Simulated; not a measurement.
**Charge state +1 of O_i (4-fold void) in SnO2 (P4_2/mnm)**

One charge state (+1) of a self-interstitial in SnO2 (P4_2/mnm), run in a cell of 72 host atoms with 1 O put in.

Program: an electronic-structure code. Level of theory: plane-wave PAW DFT, PBEsol; relaxation and single points of a defect supercell at fixed charge in a uniform background. Results are calculated unless marked as measured.

## 1. The starting structure

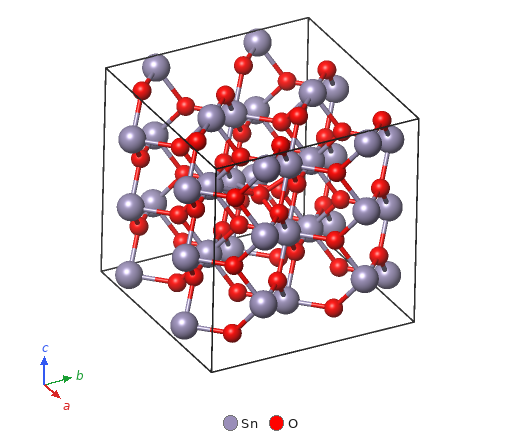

The starting structure, seen slightly off an axis (tin purple, oxygen red). Some periodic images of atoms are drawn too.

The cell holds 73 atoms: 24 Sn and 49 O. Its edges and angles: a = 9.537 Å, b = 9.538 Å, c = 9.634 Å, α = 90.0°, β = 90.0°, γ = 90.0°. It derives from SnO2 (space group P4_2/mnm). Nearest the centre at fractional (0.250, 0.000, 0.727): O73 at 0.00 Å, O15 at 1.82 Å, O36 at 1.82 Å, O35 at 2.01 Å, O16 at 2.01 Å, Sn14 at 2.45 Å, Sn50 at 2.45 Å, Sn31 at 2.60 Å. The cell carries charge +1.

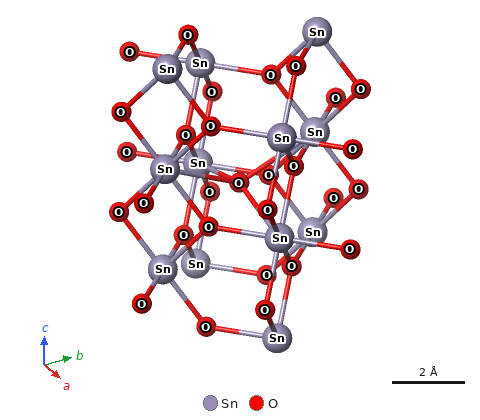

The atoms within 5 Å of the centre.

Structure file:

```xyz
73
Lattice="9.5366 0.0000 0.0000 0.0000 9.5379 0.0000 0.0000 0.0000 9.6341" Properties=species:S:1:pos:R:3 pbc="T T T"
Sn    2.3841    2.3845    1.6057
Sn    0.0000    0.0000    0.0000
O     1.4603    1.4609    0.0000
O     3.8444    0.9235    1.6057
O     0.9239    3.8454    1.6057
O     3.3080    3.3080    0.0000
Sn    2.3841    2.3845    4.8171
Sn    0.0000    0.0000    3.2114
O     1.4603    1.4609    3.2114
O     3.8444    0.9235    4.8171
O     0.9239    3.8454    4.8171
O     3.3080    3.3080    3.2114
Sn    2.3841    2.3845    8.0284
Sn    0.0000    0.0000    6.4228
O     1.4603    1.4609    6.4228
O     3.8444    0.9235    8.0284
O     0.9239    3.8454    8.0284
O     3.3080    3.3080    6.4228
Sn    2.3841    7.1534    1.6057
Sn    0.0000    4.7689    0.0000
O     1.4603    6.2299    0.0000
O     3.8444    5.6925    1.6057
O     0.9239    8.6143    1.6057
O     3.3080    8.0770    0.0000
Sn    2.3841    7.1534    4.8171
Sn    0.0000    4.7689    3.2114
O     1.4603    6.2299    3.2114
O     3.8444    5.6925    4.8171
O     0.9239    8.6143    4.8171
O     3.3080    8.0770    3.2114
Sn    2.3841    7.1534    8.0284
Sn    0.0000    4.7689    6.4228
O     1.4603    6.2299    6.4228
O     3.8444    5.6925    8.0284
O     0.9239    8.6143    8.0284
O     3.3080    8.0770    6.4228
Sn    7.1524    2.3845    1.6057
Sn    4.7683    0.0000    0.0000
O     6.2286    1.4609    0.0000
O     8.6127    0.9235    1.6057
O     5.6921    3.8454    1.6057
O     8.0763    3.3080    0.0000
Sn    7.1524    2.3845    4.8171
Sn    4.7683    0.0000    3.2114
O     6.2286    1.4609    3.2114
O     8.6127    0.9235    4.8171
O     5.6921    3.8454    4.8171
O     8.0763    3.3080    3.2114
Sn    7.1524    2.3845    8.0284
Sn    4.7683    0.0000    6.4228
O     6.2286    1.4609    6.4228
O     8.6127    0.9235    8.0284
O     5.6921    3.8454    8.0284
O     8.0763    3.3080    6.4228
Sn    7.1524    7.1534    1.6057
Sn    4.7683    4.7689    0.0000
O     6.2286    6.2299    0.0000
O     8.6127    5.6925    1.6057
O     5.6921    8.6143    1.6057
O     8.0763    8.0770    0.0000
Sn    7.1524    7.1534    4.8171
Sn    4.7683    4.7689    3.2114
O     6.2286    6.2299    3.2114
O     8.6127    5.6925    4.8171
O     5.6921    8.6143    4.8171
O     8.0763    8.0770    3.2114
Sn    7.1524    7.1534    8.0284
Sn    4.7683    4.7689    6.4228
O     6.2286    6.2299    6.4228
O     8.6127    5.6925    8.0284
O     5.6921    8.6143    8.0284
O     8.0763    8.0770    6.4228
O     2.3841    0.0000    7.0045
```

Known beforehand: the electronic dielectric constant, (4.60, 4.60, 4.91), and the static one, (13.48, 13.48, 10.41), from a response run on this crystal (DFPT, PBEsol) at that run's own cell.

The cell's shortest repeat is 9.5 Å.

The total moment is held at 1 μB.

## 2. Relaxing the atoms, PBEsol

Random displacements of about 0.05 Å break the site symmetry at the start, so that the relaxation can reach a distorted minimum if there is one. Forces are taken at one point at (¼, ¼, ¼). The cell holds 1 electron fewer than the neutral one, with a uniform background that keeps it neutral on the whole. The electron count is odd, so at least one spin is unpaired; this run locks the moment at 1 μB.

The input, qp1_M1.relax/input.yaml:

```yaml
crystal:
  lattice:
    - [4.76829321, 0.0, 0.0]
    - [0.0, 4.76893569, 0.0]
    - [0.0, 0.0, 3.21137958]
  atoms:
    - { symbol: Sn, position: [0.5, 0.5, 0.5] }
    - { symbol: Sn, position: [0.0, 0.0, 0.0] }
    - { symbol: O, position: [0.3062512, 0.30634092, 0.0] }
    - { symbol: O, position: [0.8062512, 0.19365908, 0.5] }
    - { symbol: O, position: [0.1937488, 0.80634092, 0.5] }
    - { symbol: O, position: [0.6937488, 0.69365908, 0.0] }
  supercell: [2, 2, 3]
  defects: [{ interstitial: { symbol: O, position: [0.25, 0.0, 0.727055] } }]
total_charge: 1
basis:
  ecutwfc: 420
  xc_grid: 2
hamiltonian:
  xc: pbesol
  pseudopotentials: { kind: paw, paw: { folder: soft_1 }, xc_functional: pbe }
kpoints:
  mp_grid: { grid: [1, 1, 1], shift: [0.25, 0.25, 0.25] }
magnetization:
  spin_polarized: true
  initial_magnetization: 1
  spin_locking: { lock_magnetization: hard }
scf:
  occupations: { method: fixed }
  max_iter: 60
output:
  forces: true
  charged_corrections: { epsilon: [4.6, 4.6, 4.91], static_epsilon: [13.48, 13.48, 10.41] }
relax:
  f_tol: 0.02
  max_steps: 80
  random_displacement: { amplitude: 0.05, seed: 642 }
checkpoint:
  write: "../qp1_M1.relax.run"
  compress: false
  write_wavefunctions: true
  write_every: 100000
```

Command:

```
$ dft run input.yaml --threads 4 --pin off --max-ram 15073MiB --backend cpu --events-out ev --progress --plain --runs-dir out
```

Numbers of over 12 decimals in the logs are rounded to 6 here.

The log of the run:

```text
[... repeated set-up lines and file paths are left out, and long positions are rounded to six places ...]
Engine: dft, aarch64-unknown-linux-gnu
Pseudopotentials: kind: paw
Pseudopotential: Sn, paw, valence charge 14, recommended cutoff 420 eV (normal), soft_1/Sn.paw
Pseudopotential: O, paw, valence charge 6, recommended cutoff 420 eV (normal), soft_1/O.paw
Functional definition: PBEsol
  exchange = pbesol_x
  correlation = pbesol_c
Crystal: 73 atoms, lattice volume = 876.309 Å³
Basis set: ecut = 420 eV, 17113 PW (Γ), exchange–correlation on 128×128×144 points (8 copies of the dense FFT grid, shifted against one another)
Bands: 388, of which v1, the nominal top of the filled ones, is band 315 counted from 1 (314 counted from 0)
Symmetry: 1 space group operations
k-points: 1
Non-local potential: Sn, projectors of the file, l = 0: 2, l = 1: 2, l = 2: 2, l = 3: 1
Non-local potential: O, projectors of the file, l = 0: 2, l = 1: 2, l = 2: 1
PAW form: soft (Blöchl's): semilocal exchange-correlation on the pseudo side does not see the compensation charge
PAW frozen core: Sn, regenerated for the run's functional, and the local potential with it (the file was generated under x = pbe(κ = 0.804, μ = 0.219515), c = pbe(β = 0.066725))
PAW frozen core: O, regenerated for the run's functional, and the local potential with it (the file was generated under x = pbe(κ = 0.804, μ = 0.219515), c = pbe(β = 0.066725))
PAW one-centre angular grid: Sn, 590 points (default); XC on 64 Gauss nodes
PAW one-centre angular grid: O, 110 points (default); XC on 64 Gauss nodes
Initial density: superposition of atomic densities (chi_scale 0.1, normalization cell, long waves kept (reshape's long-wave potential 0.25 eV rms))
Starting moments: Σ|m| = 1 μB on 73 of 73 sites
Initial wavefunctions: pseudopotential atomic-orbital guess
Functional: x = pbesol(κ = 0.804, μ = 0.123457), c = pbesol(β = 0.046)
SCF iter   1: F=—  HF=-170294.160183 eV  |F-HF|=—  |Δ(HF+E_count)|=         —  Δρ=5.00e-2 (↑4.33e-2 ↓5.00e-2)  dr2=1.05e2  dr2_m=4.00e-1  M=1.000 μB ∫|m|=1.025 μB  β_m=0.30  ethr=3.10e-3  ⟨swp⟩=4.0  Hψ=2496  notcnv=0  defer=140
preconditioner: auto → Resta (q_TF=auto, 2.582 Å⁻¹)  ε∞=3.5  [insulator: Δε(μ)=0.223 eV  Ē_g=19.820 eV  n_scr=250 (ndim 8)  ℏωp=31.5 eV  f_vac=0.000  ε∞_Penn≈3.5]
spin=Collinear: Resta preconditioning applied to the charge; magnetization (m = ρ↑ − ρ↓) channel mixes plain (no charge-response kernel on spin).
SCF iter   2: F=—  HF=-170284.900757 eV  |F-HF|=—  |Δ(HF+E_count)|=    9.26e0  Δρ=3.26e-2 (↑3.12e-2 ↓3.26e-2)  dr2=2.77e1  dr2_m=5.96e-2  M=1.000 μB ∫|m|=1.043 μB  β_m=0.30  ethr=3.10e-3  ⟨swp⟩=4.0  Hψ=1486  notcnv=0  defer=140
SCF iter   3: F=—  HF=-170281.724752 eV  |F-HF|=—  |Δ(HF+E_count)|=    3.18e0  Δρ=2.12e-2 (↑1.99e-2 ↓2.12e-2)  dr2=8.09e0  dr2_m=3.78e-1  M=1.000 μB ∫|m|=1.089 μB  β_m=0.44  ethr=3.10e-3  ⟨swp⟩=3.0  Hψ=1236  notcnv=0  defer=143
SCF iter   4: F=—  HF=-170280.718454 eV  |F-HF|=—  |Δ(HF+E_count)|=    1.01e0  Δρ=1.26e-2 (↑9.53e-3 ↓1.26e-2)  dr2=3.22e0  dr2_m=1.36e-1  M=1.000 μB ∫|m|=1.085 μB  β_m=0.45  ethr=1.29e-3  ⟨swp⟩=2.5  Hψ=1235  notcnv=0  defer=143
SCF iter   5: F=—  HF=-170280.296564 eV  |F-HF|=—  |Δ(HF+E_count)|=   4.22e-1  Δρ=3.88e-3 (↑3.25e-3 ↓3.88e-3)  dr2=5.12e-1  dr2_m=4.14e-3  M=1.000 μB ∫|m|=1.113 μB  β_m=0.49  ethr=5.11e-4  ⟨swp⟩=2.5  Hψ=939  notcnv=0  defer=142
SCF iter   6: F=—  HF=-170280.258878 eV  |F-HF|=—  |Δ(HF+E_count)|=   3.77e-2  Δρ=2.16e-3 (↑1.77e-3 ↓2.16e-3)  dr2=1.44e-1  dr2_m=2.22e-3  M=1.000 μB ∫|m|=1.123 μB  β_m=0.60  ethr=8.14e-5  ⟨swp⟩=2.5  Hψ=749  notcnv=0  defer=143
SCF iter   7: F=—  HF=-170280.258608 eV  |F-HF|=—  |Δ(HF+E_count)|=   2.69e-4  Δρ=2.51e-3 (↑1.20e-3 ↓2.51e-3)  dr2=8.82e-2  dr2_m=1.09e-2  M=1.000 μB ∫|m|=1.131 μB  β_m=0.52  ethr=2.29e-5  ⟨swp⟩=3.0  Hψ=1081  notcnv=0  defer=143
SCF iter   8: F=—  HF=-170280.253036 eV  |F-HF|=—  |Δ(HF+E_count)|=   5.57e-3  Δρ=6.73e-4 (↑4.74e-4 ↓6.73e-4)  dr2=5.36e-3  dr2_m=1.27e-3  M=1.000 μB ∫|m|=1.134 μB  β_m=0.69  ethr=1.40e-5  ⟨swp⟩=2.5  Hψ=937  notcnv=0  defer=143
SCF iter   9: F=—  HF=-170280.256455 eV  |F-HF|=—  |Δ(HF+E_count)|=   3.42e-3  Δρ=1.00e-3 (↑2.73e-4 ↓1.00e-3)  dr2=8.97e-3  dr2_m=1.83e-3  M=1.000 μB ∫|m|=1.138 μB  β_m=0.69  ethr=8.52e-7  ⟨swp⟩=2.0  Hψ=1373  notcnv=0  defer=143
SCF iter  10: F=—  HF=-170280.256164 eV  |F-HF|=—  |Δ(HF+E_count)|=   2.91e-4  Δρ=3.17e-4 (↑3.17e-4 ↓3.10e-4)  dr2=2.93e-3  dr2_m=8.79e-5  M=1.000 μB ∫|m|=1.140 μB  β_m=0.56  ethr=8.52e-7  ⟨swp⟩=2.0  Hψ=1273  notcnv=0  defer=143
SCF iter  11: F=—  HF=-170280.255837 eV  |F-HF|=—  |Δ(HF+E_count)|=   3.27e-4  Δρ=1.95e-4 (↑4.48e-5 ↓1.95e-4)  dr2=2.83e-4  dr2_m=8.20e-5  M=1.000 μB ∫|m|=1.140 μB  β_m=0.64  ethr=4.66e-7  ⟨swp⟩=2.0  Hψ=1272  notcnv=0  defer=143
SCF iter  12: F=—  HF=-170280.255825 eV  |F-HF|=—  |Δ(HF+E_count)|=   1.17e-5  Δρ=3.12e-5 (↑2.36e-5 ↓3.12e-5)  dr2=1.01e-5  dr2_m=3.59e-6  M=1.000 μB ∫|m|=1.141 μB  β_m=0.72  ethr=4.50e-8  ⟨swp⟩=2.0  Hψ=1045  notcnv=0  defer=143
SCF iter  13: F=—  HF=-170280.255828 eV  |F-HF|=—  |Δ(HF+E_count)|=   2.47e-6  Δρ=1.75e-5 (↑1.73e-5 ↓1.75e-5)  dr2=4.43e-6  dr2_m=1.18e-6  M=1.000 μB ∫|m|=1.141 μB  β_m=0.68  ethr=1.59e-9  ⟨swp⟩=4.0  Hψ=2231  notcnv=0
SCF iter  14: F=—  HF=-170280.255828 eV  |F-HF|=—  |Δ(HF+E_count)|=   3.26e-8  Δρ=1.15e-5 (↑1.15e-5 ↓1.14e-5)  dr2=6.60e-7  dr2_m=8.53e-7  M=1.000 μB ∫|m|=1.141 μB  β_m=0.84  ethr=7.04e-10  ⟨swp⟩=3.0  Hψ=1704  notcnv=0
SCF iter  15: F=—  HF=-170280.255829 eV  |F-HF|=—  |Δ(HF+E_count)|=   1.20e-6  Δρ=9.69e-6 (↑7.29e-6 ↓9.69e-6)  dr2=6.18e-7  dr2_m=4.15e-7  M=1.000 μB ∫|m|=1.141 μB  β_m=0.92  ethr=1.05e-10  ⟨swp⟩=3.0  Hψ=1703  notcnv=0
SCF iter  16: F=-170280.255829 eV  HF=-170280.255830 eV  |F-HF|=1.10e-6  |Δ(HF+E_count)|=   7.79e-7  Δρ=8.59e-6 (↑6.27e-6 ↓8.59e-6)  dr2=1.31e-6  dr2_m=1.19e-7  M=1.000 μB ∫|m|=1.141 μB  ethr=9.83e-11  ⟨swp⟩=3.0  Hψ=1705  notcnv=0
SCF 1 converged in 16 iterations: F = -170280.255829 eV  dr2 = 1.31e-6
  greatest PAW one-centre occupation: 0.997 electrons in one spin orbital (limit 2), on the Sn atom at site 12 (counted from 0), in its partial waves of l = 2
relax step   1: F+E_penalty+E_count = -170280.25582880 eV  Δ(F+E_penalty+E_count) = +0.000e0 eV  max|allowed force component| = 3.060e0 eV/Å  Δτ_max = 0.0000 Å  (16 SCF iters, dr2 threshold 1.00e-5 eV, accepted)
[... the SCF cycles and remarks between the steps are left out from here to the last step ...]
[...]
relax step  16: F+E_penalty+E_count = -170284.02552460 eV  Δ(F+E_penalty+E_count) = -1.088e-6 eV  max|allowed force component| = 3.239e-2 eV/Å  Δτ_max = 0.0000 Å  (9 SCF iters, accepted)
relax step  17: F+E_penalty+E_count = -170284.02533953 eV  Δ(F+E_penalty+E_count) = +1.851e-4 eV  max|allowed force component| = 5.441e-2 eV/Å  Δτ_max = 0.0093 Å  (9 SCF iters, rejected (line search))
SCF iter   1: F=—  HF=-170284.024449 eV  |F-HF|=—  |Δ(HF+E_count)|=         —  Δρ=2.74e-4 (↑2.74e-4 ↓2.61e-4)  dr2=6.60e-4  dr2_m=1.33e-4  M=1.000 μB ∫|m|=1.100 μB  β_m=0.30  ethr=1.09e-6  ⟨swp⟩=5.0  Hψ=1729  notcnv=0  defer=143
SCF iter   2: F=—  HF=-170284.024407 eV  |F-HF|=—  |Δ(HF+E_count)|=   4.20e-5  Δρ=1.91e-4 (↑1.91e-4 ↓1.82e-4)  dr2=3.01e-4  dr2_m=7.01e-5  M=1.000 μB ∫|m|=1.100 μB  β_m=0.60  ethr=1.05e-7  ⟨swp⟩=2.0  Hψ=965  notcnv=0  defer=143
SCF iter   3: F=—  HF=-170284.024420 eV  |F-HF|=—  |Δ(HF+E_count)|=   1.31e-5  Δρ=5.67e-5 (↑3.72e-5 ↓5.67e-5)  dr2=5.72e-5  dr2_m=3.39e-6  M=1.000 μB ∫|m|=1.101 μB  β_m=0.56  ethr=4.78e-8  ⟨swp⟩=2.0  Hψ=1267  notcnv=0  defer=138
SCF iter   4: F=—  HF=-170284.025779 eV  |F-HF|=—  |Δ(HF+E_count)|=   1.36e-3  Δρ=2.20e-5 (↑1.61e-5 ↓2.20e-5)  dr2=8.97e-6  dr2_m=6.78e-7  M=1.000 μB ∫|m|=1.100 μB  β_m=0.65  ethr=9.09e-9  ⟨swp⟩=2.0  Hψ=1267  notcnv=0  defer=138
SCF iter   5: F=—  HF=-170284.025780 eV  |F-HF|=—  |Δ(HF+E_count)|=   3.94e-7  Δρ=1.50e-5 (↑9.86e-6 ↓1.50e-5)  dr2=4.77e-6  dr2_m=1.88e-7  M=1.000 μB ∫|m|=1.100 μB  β_m=0.53  ethr=1.43e-9  ⟨swp⟩=2.0  Hψ=1267  notcnv=0  defer=138
SCF iter   6: F=—  HF=-170284.025779 eV  |F-HF|=—  |Δ(HF+E_count)|=   5.95e-7  Δρ=3.65e-6 (↑2.02e-6 ↓3.65e-6)  dr2=2.23e-7  dr2_m=1.82e-8  M=1.000 μB ∫|m|=1.100 μB  β_m=0.55  ethr=7.58e-10  ⟨swp⟩=2.0  Hψ=1267  notcnv=0  defer=138
iter 7 did not close the SCF: its close was put off for a magnetic moment that had not settled (scf_convergence_deferred on its scf_iter line)
SCF iter   7: F=-170284.025779 eV  HF=-170284.025779 eV  |F-HF|=3.78e-9  |Δ(HF+E_count)|=   1.47e-8  Δρ=1.36e-6 (↑1.36e-6 ↓1.27e-6)  dr2=4.92e-8  dr2_m=1.49e-9  M=1.000 μB ∫|m|=1.100 μB  β_m=0.63  ethr=1.59e-11  ⟨swp⟩=4.0  Hψ=2214  notcnv=0
iter 8 did not close the SCF: its close was put off for a magnetic moment that had not settled (scf_convergence_deferred on its scf_iter line)
SCF iter   8: F=-170284.025779 eV  HF=-170284.025779 eV  |F-HF|=6.78e-9  |Δ(HF+E_count)|=   1.57e-8  Δρ=1.11e-6 (↑6.42e-7 ↓1.11e-6)  dr2=1.96e-8  dr2_m=1.58e-9  M=1.000 μB ∫|m|=1.100 μB  β_m=0.63  ethr=7.83e-12  ⟨swp⟩=1.0  Hψ=2051  notcnv=0
SCF iter   9: F=-170284.025779 eV  HF=-170284.025779 eV  |F-HF|=9.02e-10  |Δ(HF+E_count)|=   2.97e-9  Δρ=2.93e-7 (↑2.61e-7 ↓2.93e-7)  dr2=2.22e-9  dr2_m=6.27e-11  M=1.000 μB ∫|m|=1.100 μB  ethr=3.11e-12  ⟨swp⟩=1.0  Hψ=2051  notcnv=0
SCF 18 converged in 9 iterations: F = -170284.025779 eV  dr2 = 2.22e-9
relax step  18: F+E_penalty+E_count = -170284.02577912 eV  Δ(F+E_penalty+E_count) = -2.545e-4 eV  max|allowed force component| = 1.326e-2 eV/Å  Δτ_max = 0.0037 Å  (9 SCF iters, accepted)
NSCF: frozen V_eff on 1 k-points
the band table was solved once a step of the walk had ended and its energy, with any forces and stress, was formed, with the checks that follow a solve (3322 applications of the Hamiltonian). They found nothing against the state; [...]
SCF converged after 9 iterations
Stability checked in part: among states of this total moment the steps that led to this state did not find it unstable. No probe was made; neither looks for a lower state of another moment (fixed_total_moment; see scf.lower_state_search)
Magnetization: 1.0000 μB (315.0000 up, 314.0000 down)
Absolute magnetization: 1.1023 μB (∫|ρ↑−ρ↓|, with the PAW one-centre terms)
Spin contamination: 0.0023 ħ² per cell (⟨S²⟩ above its minimum at these occupations)
Per-site moments (μB) at R_I (Å): [(-7.427362338432438e-6, 0.849162), (-0.00023163, 0.849212), (0.0032592, 0.851396), [... 70 left out ...]
Free energy (F): -170284.025779 eV
Harris-Foulkes:  -170284.025779 eV  (|F-HF|=9.02e-10)
Internal energy: -170284.025779 eV  (E = F + TS)
E sigma→0 (E₀):  -170284.025779 eV
Fermi energy:    9.136554 (↑ 9.069915, ↓ 9.136554) eV
--- Per-component energies (eV) ---
  E_band       = -1558.588595
  E_kinetic    = 12340.149111
  E_local      = -38418.673652  (includes V_loc(G=0)·N_el)
  E_nonlocal   = 6123.323084
  E_hartree    = 17387.041836
  E_xc         = -6423.656844
  E_vxc        = -6341.963648  (∫ρ·V_xc dr)
  E_paw        = -110905.502406  (= ΣΔE_a)
  E_vpaw       = -10035.554144  (= ΣTr[D̂ρ^β])
  E_aug_tail   = 0.047239  (compensation charges beyond the density's cutoff)
  E_ewald      = -50395.319403
  E_core_change = 8.565257  (= ΣΔE_core)
  E_smearing   = -0.000000  (= −TS)
  E_closure    = 0.000000  (closes the sum)
  E_deformation_potential = 17.632041  (in the stress; not in F)
  Σ components = -170284.025779   (vs F -170284.025779, Δ=0.00e0)
--- Forces (eV/Å), atoms counted from 1 ---
  atom   1  Sn    -0.00132615    -0.00225058     0.00150503
  atom   2  Sn     0.00197538    -0.00041585     0.01325673
  [... 10 atoms left out ...]
  atom  13  Sn     0.00095746     0.00122285    -0.00354028
  atom  14  Sn    -0.00029969     0.00006306    -0.00918246
  atom  15  O      0.00111403    -0.00285382     0.00154628
  atom  16  O      0.00263780     0.00079597     0.00203933
  [... 12 atoms left out ...]
  atom  29  O      0.00419631    -0.00162100    -0.00537080
  [... 1 atom left out ...]
  atom  31  Sn     0.00319385    -0.00151471    -0.00325045
  [... 3 atoms left out ...]
  atom  35  O     -0.01045983     0.00675713     0.00197966
  atom  36  O      0.00273240    -0.00099259     0.00277848
  [... 13 atoms left out ...]
  atom  50  Sn    -0.00202298     0.00100442    -0.00225557
  [... 22 atoms left out ...]
  atom  73  O      0.00087572     0.00577485    -0.00223569
  max |Σ_I F_I| component: 3.98e-5 eV/Å
--- Charged-cell corrections in eV (Makov–Payne, q = +1.000 e, ε = [13.480, 13.480, 10.410]) ---
  F (periodic)     = -170284.025779  (uncorrected; the corrections below are reported, never added to it)
  E_corr1          = +0.171457  (monopole, q²α_M/2ε̄L, of the cell on which ε is isotropic)
  F Makov-Payne    = -170283.854322  (F + E_corr1; no measured alignment; for a localised charge, not one spread in a band: unchecked)
  no potential alignment in this run, which stands beside a crystal: run the host's input off dft write-host-input, and read the two finished runs by dft place-levels (neither reads a slab, a wire or a sheet, whose cell leaves a vacuum)
--- Band table (eV) ---
  k-point 0 ↑: bands = ["-14.3314", "-11.8538", "-11.7765", "-11.7007", [... 380 left out ...] "19.9537", "19.9840", "20.0281", "20.0624"]
  k-point 0 ↓: bands = ["-13.9593", "-11.8509", "-11.7738", "-11.6946", [... 380 left out ...] "19.9593", "19.9902", "20.0341", "20.0690"]
--- Relaxed structure (18 steps of the walk, 14 accepted, 0 SCFs on fresh bases) ---
  F+E_penalty+E_count = -170284.02577912 eV   max|allowed force component| = 1.326e-2 eV/Å
  atoms:
    - { symbol: Sn, position: [0.245775, 0.245547, 0.166918] }
    - { symbol: Sn, position: [0.001870, -0.000456, 0.000329] }
    [... 10 atoms left out ...]
    - { symbol: Sn, position: [0.262328, 0.266108, 0.841525] }
    - { symbol: Sn, position: [-0.017333, -0.021801, 0.668637] }
    - { symbol: O, position: [0.141171, 0.187967, 0.664273] }
    - { symbol: O, position: [0.402435, 0.101552, 0.832770] }
    [... 12 atoms left out ...]
    - { symbol: O, position: [0.087241, 0.888024, 0.497212] }
    [... 1 atom left out ...]
    - { symbol: Sn, position: [0.251423, 0.745532, 0.834669] }
    [... 3 atoms left out ...]
    - { symbol: O, position: [0.085954, 0.886746, 0.838267] }
    - { symbol: O, position: [0.350479, 0.840658, 0.667108] }
    [... 13 atoms left out ...]
    - { symbol: Sn, position: [0.498700, -7.4503383258458e-6, 0.666731] }
    [... 22 atoms left out ...]
    - { symbol: O, position: [0.188660, 0.049402, 0.662809] }
```

The job ended after 11 min (4 threads of Arm Neoverse V2, shared host; peak memory 3.7 GiB).

(Continued in part 2 of 3.)

[Logs are printed without paths, hosts, clocks, repeated set-up lines and the standing remarks that a program may print on its own settings, such as how far it seeks lower states.]

[Hosts, paths, dates, database ids (printed as entryN), source tags and the programs' standing remarks are cut or masked in the printed files.]

[A defect's name tells the site on which it was built; relaxed atoms can leave that site.]

[For some hosts the program warned that the k-mesh of the response run may be too coarse for force constants and the static dielectric constant; such warnings are not shown here.]
